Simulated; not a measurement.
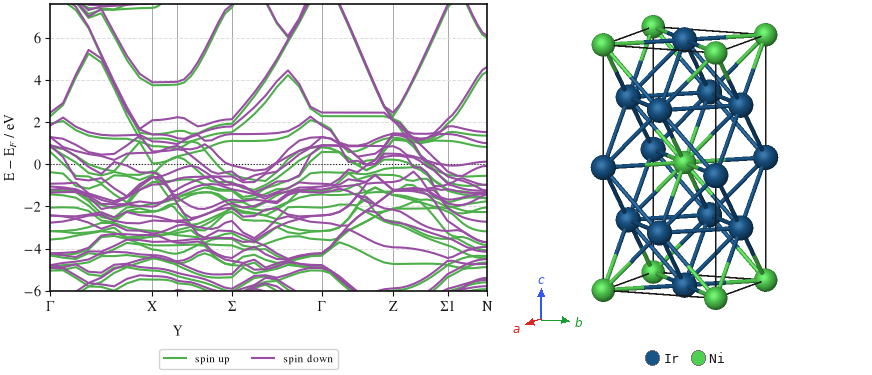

Band structure, beside the structure. Energies are counted from the Fermi level. The path runs straight from each named point to the next.

Input of the run:

```yaml
crystal:
  lattice:
    - [-1.88095015, 1.88095015, 3.80138303]
    - [1.88095015, -1.88095015, 3.80138303]
    - [1.88095015, 1.88095015, -3.80138303]
  atoms:
    - { symbol: Ir, position: [0.5, 0.5, 0.0], spin: 0.6 }
    - { symbol: Ir, position: [0.25, 0.75, 0.5], spin: 0.6 }
    - { symbol: Ir, position: [0.75, 0.25, 0.5], spin: 0.6 }
    - { symbol: Ni, position: [0.0, 0.0, 0.0], spin: 1.0 }
kpoints:
  mp_grid: { grid: [10, 10, 10] }
  band_path:
    path:
      - [0.0, 0.0, 0.0]
      - [0.5, -0.5, 0.0]
      - [0.5, -0.5, 0.1224168817]
      - [0.3112084409, -0.3112084409, 0.3112084409]
      - [0.0, 0.0, 0.0]
      - [0.5, 0.5, -0.5]
      - [0.6887915591, 0.3112084409, -0.3112084409]
      - [0.5, 0.0, 0.0]
    npoints: 8
scf:
  occupations: { method: fermi_dirac, width: 0.05 }
hamiltonian:
  xc: r2scan
  pseudopotentials: { kind: all_electron, lapw: { basis_error: 0.002 } }
magnetization:
  spin_polarized: true
output:
  forces: true
  stress: true
  eigenvalues: true
```

System: Ir$_{3}$Ni, space group I4/mmm (No. 139), 4 atoms in the primitive cell.

r2SCAN, all-electron LAPW, collinear spin, ferromagnetic start, no spin-orbit coupling, 10×10×10 k mesh, Fermi-Dirac smearing of 0.05 eV.

Is there a gap at the Fermi level?

A metal: bands cross the Fermi level along this path.

Which levels at Z lie nearest to the Fermi level?

At Z the nearest levels lie 0.17 eV below and 0.22 eV above the Fermi level.

The run ends ferromagnetic, with 1.30 μB a cell. Spin-orbit coupling is left out, which matters for Ir. The magnetic state is the one that this start led to; another may lie lower. The cell comes from a database of computed structures, and whether it is the stable form of this composition wasn't checked. Bands are joined in order of energy, so crossings between the computed points show as kinks or gaps. In reduced coordinates of the cell that was run, X is (0.5, −0.5, 0), Y is (0.5, −0.5, 0.122), Σ is (0.311, −0.311, 0.311), Z is (0.5, 0.5, −0.5), Σ1 is (0.689, 0.311, −0.311) and N is (0.5, 0, 0).

Time and hardware: the r2SCAN band structure behind this (4 atoms in its input) took 2.7 min of wall time on 4 threads of Arm Neoverse V2, with a peak memory of 2.4 GiB. The command was `dft run input.yaml --threads 4 --pin off --max-ram 12288MiB --backend cpu --events-out ev --progress --plain --runs-dir out`. The host was shared with other jobs. The program was a development build.
